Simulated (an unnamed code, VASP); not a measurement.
# BiTeBr: VASP beside the unnamed code, part 2 of 3

Wanted: the spread between two codes on one cell, functional and k mesh.

VASP 6.6.1 and the unnamed code.

So far. Step 2 (VASP: band structure, r2SCAN): The run ends at a pressure of 0.63 GPa, with forces up to 0.21 eV/Å.

**6. VASP: band structure, LDA, spin-orbit coupling**

Level of this step: LDA, spin-orbit coupling; plane waves and PAW (Bi_d, Te, Br) (VASP).

The same path points are solved in both programs, so levels can be compared one by one.

Input file INCAR:

```
SYSTEM = BiTeBr
PREC = Accurate
ENCUT = 350
EDIFF = 1E-06
NELM = 100
ISMEAR = 0
SIGMA = 0.03
LREAL = .FALSE.
ALGO = Normal
GGA = CA
LNONCOLLINEAR = .TRUE.
MAGMOM = 0 0 0 0 0 0 0 0 0
NBANDS = 40
GGA_COMPAT = .FALSE.
LASPH = .TRUE.
LSORBIT = .TRUE.
LORBIT = 11
LWAVE = .FALSE.
LCHARG = .FALSE.
KPAR = 4
```

Input file POSCAR:

```
BiTeBr
1.0
    4.3096251506      0.0000000000      0.0000000000
   -2.1548125753      3.7322448612      0.0000000000
    0.0000000000      0.0000000000      6.8077732200
Bi Te Br
1 1 1
Direct
    0.0000000000      0.0000000000      0.0043667971
    0.3333333333      0.6666666667      0.2563603886
    0.6666666667      0.3333333333      0.7392728142
```

Input file KPOINTS:

```
Automatic mesh
0
Gamma
6 6 4
0 0 0
```

Input file KPOINTS_OPT:

```
Line mode
10
Line-mode
Reciprocal
  0.00000000   0.00000000   0.00000000 GAMMA
  0.50000000   0.00000000   0.00000000 M

  0.50000000   0.00000000   0.00000000 M
  0.33333333   0.33333333   0.00000000 K

  0.33333333   0.33333333   0.00000000 K
  0.00000000   0.00000000   0.00000000 GAMMA

  0.00000000   0.00000000   0.00000000 GAMMA
  0.00000000   0.00000000   0.50000000 A

  0.00000000   0.00000000   0.50000000 A
  0.50000000   0.00000000   0.50000000 L

  0.50000000   0.00000000   0.50000000 L
  0.33333333   0.33333333   0.50000000 H

  0.33333333   0.33333333   0.50000000 H
  0.00000000   0.00000000   0.50000000 A

  0.50000000   0.00000000   0.50000000 L
  0.50000000   0.00000000   0.00000000 M

  0.33333333   0.33333333   0.00000000 K
  0.33333333   0.33333333   0.50000000 H
```

Potentials, in the order of the species: Bi_d, Te and Br (LDA family, release 64).

Command:

```bash
$ mpirun -np 4 vasp_ncl
```

Numbers of over 12 decimals in the logs are rounded to 6 here.

What it wrote:

```text
[banner, memory and clock lines left out]
running    4 mpi-ranks, on    1 nodes
[...]
LDA part: xc-table for (Slater(with rela. corr.)+CA(PZ))
 , standard interpolation
 POSCAR, INCAR and KPOINTS ok, starting setup
[...]
entering main loop
       N       E                     dE             d eps       ncg     rms          rms(c)
DAV:   1     0.220425732763E+03    0.22043E+03   -0.10138E+04  3272   0.978E+02
DAV:   2     0.116259876729E+02   -0.20880E+03   -0.20146E+03  3592   0.290E+02
DAV:   3    -0.119681092014E+02   -0.23594E+02   -0.23284E+02  3984   0.118E+02
DAV:   4    -0.128209046803E+02   -0.85280E+00   -0.85146E+00  3888   0.268E+01
[...]
DAV:  12    -0.126065177849E+02   -0.37575E-05   -0.15537E-05  3416   0.254E-02    0.162E-02
DAV:  13    -0.126065190402E+02   -0.12553E-05   -0.51724E-06  3704   0.132E-02    0.304E-03
DAV:  14    -0.126065189698E+02    0.70354E-07   -0.39438E-07  2464   0.528E-03
   1 F= -.12606519E+02 E0= -.12606519E+02  d E =-.254217E-11  mag=     0.0000     0.0000     0.0000
 Start KPOINTS_OPT (optional k-point list driver)
k-point batch [1-40\90]
       N       E                     dE             ncg
DAV:   1     0.165382995607E+03   -0.13141E+05     3304
DAV:   2    -0.826801040343E+04   -0.84334E+04     3640
DAV:   3    -0.922304333309E+04   -0.95503E+03     3904
DAV:   4    -0.925935826381E+04   -0.36315E+02     3888
DAV:   5    -0.926083497916E+04   -0.14767E+01     4888
DAV:   6    -0.926085515465E+04   -0.20175E-01     4168
DAV:   7    -0.926085579931E+04   -0.64466E-03     4872
DAV:   8    -0.926085580929E+04   -0.99805E-05     3784
DAV:   9    -0.926085580963E+04   -0.33786E-06     2456
[...]
k-point batch [81-90\90]
       N       E                     dE             ncg
DAV:   1     0.173952793307E+05   -0.72968E+04      816
DAV:   2     0.153390589849E+05   -0.20562E+04      912
DAV:   3     0.151103932681E+05   -0.22867E+03     1000
DAV:   4     0.151025070761E+05   -0.78862E+01      976
DAV:   5     0.151022229537E+05   -0.28412E+00     1144
DAV:   6     0.151022196057E+05   -0.33480E-02     1040
DAV:   7     0.151022194857E+05   -0.11996E-03     1152
DAV:   8     0.151022194837E+05   -0.20441E-05      936
DAV:   9     0.151022194836E+05   -0.80028E-07      568
```

Hardware: 4 MPI ranks of Intel Xeon Platinum 8375C at 2.90GHz (Ice Lake), shared host.

Parts of OUTCAR (step 6):

```text
  Total       -0.9888174     -0.9888174     -0.8311962      0.0000000      0.0000000      0.0000000
  in kB      -14.4681162    -14.4681162    -12.1618433      0.0000000      0.0000000      0.0000000
  external PRESSURE =     -13.6993586 kB  Pullay stress =       0.0000000 kB

 POSITION                                       TOTAL-FORCE (eV/Angst)
 -----------------------------------------------------------------------------------
      0.00000      0.00000      0.02973         0.000000     -0.000000      0.014648
     -0.00000      2.48816      1.74524         0.000000     -0.000000      0.072907
      2.15481      1.24408      5.03280        -0.000000      0.000000     -0.087555
 -----------------------------------------------------------------------------------
    total drift:                                0.000000     -0.000000     -0.001449

  FREE ENERGIE OF THE ION-ELECTRON SYSTEM (eV)
  ---------------------------------------------------
  free  energy   TOTEN  =       -12.6065189698 eV

  energy  without entropy=      -12.6065189698  energy(sigma->0) =      -12.60651897

 magnetization (x)
# of ion       s       p       d       tot
------------------------------------------
    1        0.000   0.000   0.000   0.000
    2        0.000   0.000  -0.000   0.000
    3        0.000   0.000   0.000   0.000
--------------------------------------------------
tot          0.000   0.000   0.000   0.000

 magnetization (y)
# of ion       s       p       d       tot
------------------------------------------
    1        0.000   0.000   0.000   0.000
    2        0.000   0.000   0.000   0.000
    3        0.000   0.000   0.000   0.000
--------------------------------------------------
tot          0.000   0.000   0.000   0.000

 magnetization (z)
# of ion       s       p       d       tot
------------------------------------------
    1        0.000  -0.000   0.000  -0.000
    2       -0.000   0.000   0.000  -0.000
    3        0.000   0.000   0.000   0.000
--------------------------------------------------
tot         -0.000  -0.000   0.000  -0.000

[... 1 part as in an earlier step ...]

[... 2 further parts left out ...]
[key lines of the parts left out:]
E-fermi :   3.0548
```

The run ends at a pressure of -1.37 GPa, with forces up to 0.088 eV/Å.

**7. The unnamed code: band structure, LDA, spin-orbit coupling**

The same cell, functional (in two slightly different forms), mesh and smearing now go to the unnamed code, which takes its cutoff from its data sets.

Input file input.yaml:

```yaml
crystal:
  lattice:
    - [4.3096251506, 0.0, 0.0]
    - [-2.1548125753, 3.7322448612, 0.0]
    - [0.0, 0.0, 6.80777322]
  atoms:
    - { symbol: Bi, position: [0.0, 0.0, 0.0043667971] }
    - { symbol: Te, position: [0.3333333333, 0.6666666667, 0.2563603886] }
    - { symbol: Br, position: [0.6666666667, 0.3333333333, 0.7392728142] }
hamiltonian:
  xc: lda
  pseudopotentials: { kind: paw_fr }
magnetization:
  noncollinear: true
  spin_orbit: true
kpoints:
  mp_grid: { grid: [6, 6, 4] }
  band_path:
    path:
      - [0.0, 0.0, 0.0]
      - [0.16667, 0.0, 0.0]
      - [0.33333, 0.0, 0.0]
      - [0.5, 0.0, 0.0]
      - [0.46296, 0.07407, 0.0]
      - [0.40741, 0.18519, 0.0]
      - [0.35185, 0.2963, 0.0]
      - [0.2963, 0.2963, 0.0]
      - [0.18519, 0.18519, 0.0]
      - [0.07407, 0.07407, 0.0]
      - [0.0, 0.0, 0.0]
      - [0.0, 0.0, 0.16667]
      - [0.0, 0.0, 0.33333]
      - [0.0, 0.0, 0.5]
      - [0.11111, 0.0, 0.5]
      - [0.33333, 0.0, 0.5]
      - [0.5, 0.0, 0.5]
      - [0.46296, 0.07407, 0.5]
      - [0.40741, 0.18519, 0.5]
      - [0.35185, 0.2963, 0.5]
      - [0.2963, 0.2963, 0.5]
      - [0.18519, 0.18519, 0.5]
      - [0.07407, 0.07407, 0.5]
      - [0.03704, 0.03704, 0.5]
      - [0.5, 0.0, 0.5]
      - [0.5, 0.0, 0.33333]
      - [0.5, 0.0, 0.16667]
      - [0.5, 0.0, 0.0]
      - [0.33333, 0.33333, 0.11111]
      - [0.33333, 0.33333, 0.27778]
      - [0.33333, 0.33333, 0.5]
    npoints: 1
scf:
  occupations: { method: gaussian, width: 0.03 }
  n_extra_bands: 14
output:
  forces: true
  stress: true
  eigenvalues: true
```

Command:

```bash
$ dft run input.yaml --threads 2 --pin off --max-ram 4608MiB --backend cpu --events-out ev --progress --plain --runs-dir out
```

What it wrote:

```text
[...]
non-collinear run that drives no moment, with spin-orbit: no starting moment large enough to seed its density (crystal.atoms[].spin), no starting occupations that ask for one, no magnetisation constraint and no magnetic field, so the semilocal B_xc is pinned to zero
Crystal: 3 atoms, lattice volume = 109.500 Å³
Basis set: ecut = 420 eV, 2153 PW (Γ)
[...]
k-point 0: bands = [... 34 lower, 4.9477, 4.9477, 5.0878, 5.0878, 6.0833, 6.0833, 7.6287, 7.6287, ... 10 higher]
  k-point 1: bands = [... 34 lower, 5.1213, 5.1214, 5.1289, 5.1289, 5.9844, 5.9844, 7.5125, 7.5125, ... 10 higher]
  k-point 2: bands = [... 34 lower, 5.1557, 5.1557, 5.3190, 5.3190, 5.8659, 5.8659, 7.3940, 7.3940, ... 10 higher]
  k-point 23: bands = [... 34 lower, 4.4201, 4.4772, 4.8334, 4.9026, 7.0270, 7.7009, 7.9582, 8.8825, ... 10 higher]
[key lines of the parts left out:]
SCF converged after 9 iterations
Magnetization: |M| = 0.0000 μB,  M = (+0.0000, +0.0000, +0.0000) μB
Free energy (F): -21650.870418 eV
Fermi energy:    5.592441 eV
P = ⅓ Tr σ = -1.2446 GPa (-12.446 kbar)
```

Run time: 59 s. Hardware: 2 threads of Arm Neoverse N1, shared host; peak memory 0.74 GiB.

**8. Differences**

What differs besides the data sets and the points named for the pairs above, as far as they apply: spin-orbit coupling enters by fully relativistic files in the unnamed code and inside the spheres in VASP; the two LDA forms differ slightly; the data sets hold 38 valence electrons in the unnamed code (fully relativistic PAW (standard-fr) files) and 28 in VASP; the cutoff is 420 eV in the unnamed code and 350 eV in VASP; the unnamed code makes its cores anew for this functional, VASP keeps those of its LDA data sets. Total energies have different zeros and are not compared.

The two programs side by side:

```tsv
quantity	unnamed code	VASP	difference
pressure (GPa)	-1.24	-1.37	+0.13
gap over the path points (eV)	0.397	0.474	-0.077
```

Forces (eV/Å; atoms numbered as in POSCAR):

```tsv
atom	unnamed code x, y, z	VASP x, y, z
Bi1	0.000, 0.000, 0.051	0.000, 0.000, 0.015
Te2	0.000, 0.000, 0.043	0.000, 0.000, 0.073
Br3	0.000, 0.000, -0.095	0.000, 0.000, -0.088
```

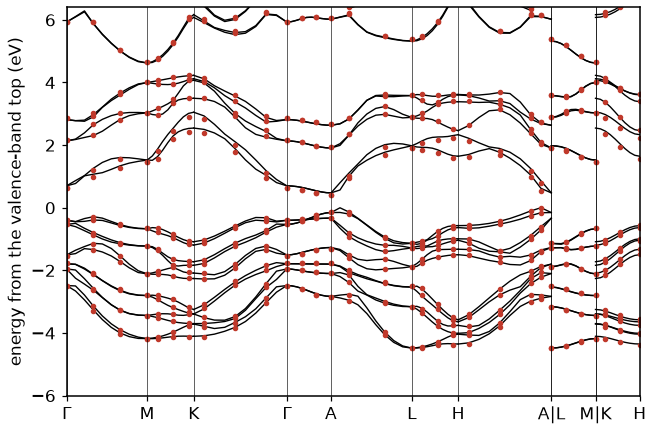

Bands from VASP (lines) and levels from the unnamed code (dots). Dots without a line are higher empty bands that the VASP plot leaves out.

Levels at points of the path, from each program's valence-band top (eV; 8 filled, then empty):

```tsv
k (reciprocal lattice)	unnamed code	VASP
0.000 0.000 0.000	-1.76 -1.76 -1.54 -1.54 -0.52 -0.52 -0.38 -0.38 0.61 0.61 2.16 2.16 2.86 2.86	-1.79 -1.79 -1.51 -1.51 -0.53 -0.53 -0.40 -0.40 0.70 0.70 2.13 2.13 2.81 2.81
0.167 0.000 0.000	-2.11 -2.10 -1.34 -1.15 -0.86 -0.80 -0.39 -0.29 0.99 1.19 2.32 2.68 2.94 3.01	-2.14 -2.13 -1.34 -1.14 -0.87 -0.80 -0.39 -0.29 1.07 1.26 2.31 2.65 2.90 2.98
0.333 0.000 0.000	-2.63 -2.61 -1.72 -1.55 -1.15 -1.12 -0.56 -0.53 1.27 1.56 2.81 3.02 3.62 3.69	-2.66 -2.64 -1.72 -1.55 -1.16 -1.12 -0.57 -0.54 1.34 1.60 2.82 3.01 3.60 3.67
0.500 0.000 0.000	-2.77 -2.77 -2.11 -2.11 -1.23 -1.23 -0.66 -0.66 1.47 1.47 3.03 3.03 4.01 4.01	-2.81 -2.81 -2.11 -2.11 -1.23 -1.23 -0.67 -0.67 1.52 1.52 3.03 3.03 4.00 4.00
0.463 0.074 0.000	-2.90 -2.78 -2.12 -2.04 -1.37 -1.33 -0.79 -0.64 1.56 1.81 2.96 3.17 3.96 4.07	-2.94 -2.81 -2.13 -2.04 -1.37 -1.33 -0.80 -0.65 1.63 1.87 2.96 3.16 3.95 4.06
0.407 0.185 0.000	-3.16 -2.92 -2.18 -1.90 -1.83 -1.64 -0.96 -0.85 2.19 2.45 3.36 3.46 3.96 4.17	-3.19 -2.94 -2.19 -1.91 -1.84 -1.65 -0.96 -0.86 2.29 2.54 3.33 3.42 3.94 4.15
0.352 0.296 0.000	-3.34 -3.17 -2.25 -2.07 -1.84 -1.71 -1.17 -1.06 2.43 2.90 3.52 4.06 4.11 4.24	-3.37 -3.20 -2.26 -2.08 -1.84 -1.72 -1.17 -1.07 2.53 3.01 3.49 4.04 4.08 4.22
0.296 0.296 0.000	-3.21 -3.08 -2.27 -2.10 -1.78 -1.66 -1.13 -1.03 2.40 2.82 3.50 4.01 4.05 4.14	-3.23 -3.10 -2.28 -2.12 -1.78 -1.67 -1.13 -1.03 2.50 2.93 3.48 3.99 4.03 4.12
0.185 0.185 0.000	-2.46 -2.35 -1.92 -1.80 -1.23 -1.13 -0.64 -0.59 1.79 2.01 2.92 3.04 3.41 3.60	-2.47 -2.37 -1.92 -1.81 -1.23 -1.13 -0.64 -0.58 1.89 2.11 2.89 3.01 3.38 3.57
0.074 0.074 0.000	-1.99 -1.83 -1.35 -1.24 -0.77 -0.72 -0.41 -0.32 0.94 1.10 2.29 2.48 2.77 2.92	-2.02 -1.85 -1.33 -1.22 -0.78 -0.73 -0.42 -0.32 1.03 1.18 2.25 2.43 2.74 2.88
```

The forces differ by 16 meV/Å r.m.s., which is 41.3 % of the r.m.s. force of 0.04 eV/Å (both taken over all components). Among the levels compared (up to four filled and three empty ones at each point), filled levels agree within 41 meV and empty ones within 113 meV. The unnamed code's pressure holds a Pulay correction of 0.03 GPa; VASP's holds none.

**9. Further runs**

The difference is large enough to ask for its cause, so further runs change the set-up of one program at a time, as the table lists.

```tsv
run	r.m.s. force difference (meV/Å)
as above	16
cores kept as stored, as VASP does, whose cores stay as stored	16
The unnamed code's larger PAW set (cutoff 800 eV)	15
```

Wall times of the further runs, in the table's order: the unnamed code 59 s and the unnamed code 4.1 min, on 2 threads of Arm Neoverse N1, shared host.

**10. The unnamed code: band structure, r2SCAN, spin-orbit coupling**

Levels along a path test the potential and the projectors away from the mesh points.

input.yaml, as its differences from that of step 7:

```diff
@@ -10,3 +10,3 @@
 hamiltonian:
-  xc: lda
+  xc: r2scan
   pseudopotentials: { kind: paw_fr }
@@ -58 +58,5 @@
   eigenvalues: true
+  write_density: true
+  write_potential: true
+  elf: true
+  volumetric_format: npy
```

What it wrote:

```text
[...]
Crystal: 3 atoms, lattice volume = 109.500 Å³
Basis set: ecut = 500 eV, 2791 PW (Γ), exchange–correlation on 128×128×200 points (64 copies of the dense FFT grid, shifted against one another)
Bands: 52, of which v1, the nominal top of the filled ones, is band 38 counted from 1 (37 counted from 0)
[...]
k-point 0: bands = [... 34 lower, 5.0204, 5.0204, 5.0818, 5.0818, 6.4376, 6.4376, 8.0299, 8.0299, ... 10 higher]
  k-point 1: bands = [... 34 lower, 5.1133, 5.1134, 5.2336, 5.2336, 6.3426, 6.3426, 7.9295, 7.9295, ... 10 higher]
  k-point 2: bands = [... 34 lower, 5.1455, 5.1455, 5.4447, 5.4447, 6.2310, 6.2310, 7.8267, 7.8267, ... 10 higher]
  k-point 23: bands = [... 34 lower, 4.4119, 4.4639, 4.8852, 4.9615, 7.4302, 8.1452, 8.4243, 9.4351, ... 10 higher]
[key lines of the parts left out:]
SCF converged after 9 iterations
Magnetization: |M| = 0.0000 μB,  M = (+0.0000, +0.0000, +0.0000) μB
Free energy (F): -22151.698697 eV
Fermi energy:    5.837856 eV
P = ⅓ Tr σ = 1.1015 GPa (11.015 kbar)
```

It took 2.2 min on 2 threads; peak memory 1.1 GiB.

**11. VASP: band structure, r2SCAN, spin-orbit coupling**

The same cell, functional, mesh and smearing now go to VASP, with its own data sets and cutoff.

INCAR, as its differences from that of step 6:

```diff
@@ -9,3 +9,4 @@
 ALGO = Normal
-GGA = CA
+METAGGA = R2SCAN
+LASPH = .TRUE.
 LNONCOLLINEAR = .TRUE.
@@ -14,3 +15,2 @@
 GGA_COMPAT = .FALSE.
-LASPH = .TRUE.
 LSORBIT = .TRUE.
```

POSCAR is that of step 6.

KPOINTS is that of step 6.

KPOINTS_OPT is that of step 6.

The projector-augmented-wave data sets are Bi_d, Te and Br (PBE family, release 64).

Command:

```bash
$ mpirun -np 4 vasp_ncl
```

What it wrote:

```text
[banner, memory and clock lines left out]
running    4 mpi-ranks, on    1 nodes
[...]
[... a notice as in an earlier step ...]

 LDA part: xc-table for (None), standard interpolation
 POSCAR, INCAR and KPOINTS ok, starting setup
[...]
entering main loop
       N       E                     dE             d eps       ncg     rms          rms(c)
DAV:   1     0.133033974022E+03    0.13303E+03   -0.10341E+04  3272   0.999E+02
DAV:   2    -0.807077858651E+02   -0.21374E+03   -0.20626E+03  3576   0.297E+02
DAV:   3    -0.104797642852E+03   -0.24090E+02   -0.23766E+02  3936   0.121E+02
DAV:   4    -0.105679409915E+03   -0.88177E+00   -0.88032E+00  4008   0.276E+01
[...]
DAV:  12    -0.995949276936E+02   -0.17769E-04   -0.51284E-05  3912   0.653E-02    0.253E-02
DAV:  13    -0.995949365767E+02   -0.88830E-05   -0.16047E-05  4000   0.345E-02    0.920E-03
DAV:  14    -0.995949367498E+02   -0.17315E-06   -0.16832E-06  3232   0.130E-02
   1 F= -.99594937E+02 E0= -.99594937E+02  d E =-.169420E-25  mag=     0.0000     0.0000     0.0000
 Start KPOINTS_OPT (optional k-point list driver)
k-point batch [1-40\90]
       N       E                     dE             ncg
DAV:   1    -0.277653449016E+01   -0.13309E+05     3304
DAV:   2    -0.877617830989E+04   -0.87734E+04     3680
DAV:   3    -0.974413662139E+04   -0.96796E+03     3824
DAV:   4    -0.977949945562E+04   -0.35363E+02     3960
DAV:   5    -0.978089114338E+04   -0.13917E+01     4848
DAV:   6    -0.978091236294E+04   -0.21220E-01     4200
DAV:   7    -0.978091306850E+04   -0.70556E-03     4832
DAV:   8    -0.978091308107E+04   -0.12574E-04     3912
DAV:   9    -0.978091308145E+04   -0.37513E-06     2448
[...]
k-point batch [81-90\90]
       N       E                     dE             ncg
DAV:   1     0.173479475696E+05   -0.73441E+04      816
DAV:   2     0.152126827373E+05   -0.21353E+04      912
DAV:   3     0.149790295760E+05   -0.23365E+03     1000
DAV:   4     0.149713282446E+05   -0.77013E+01      992
DAV:   5     0.149711063962E+05   -0.22185E+00     1112
DAV:   6     0.149711026513E+05   -0.37449E-02     1048
DAV:   7     0.149711025354E+05   -0.11587E-03     1128
DAV:   8     0.149711025326E+05   -0.28234E-05      992
DAV:   9     0.149711025325E+05   -0.71868E-07      536
```

(Continued in part 3 of 3.)

[Lines on the potential files, build, host, timing and source positions are cut from VASP's logs without a mark.]

[Logs are printed without paths, hosts, clocks, repeated set-up lines and the standing remarks that a program may print on its own settings, such as how far it seeks lower states.]

[Hosts, paths, dates, database ids (printed as entryN), source tags and the programs' standing remarks are cut or masked in the printed files.]
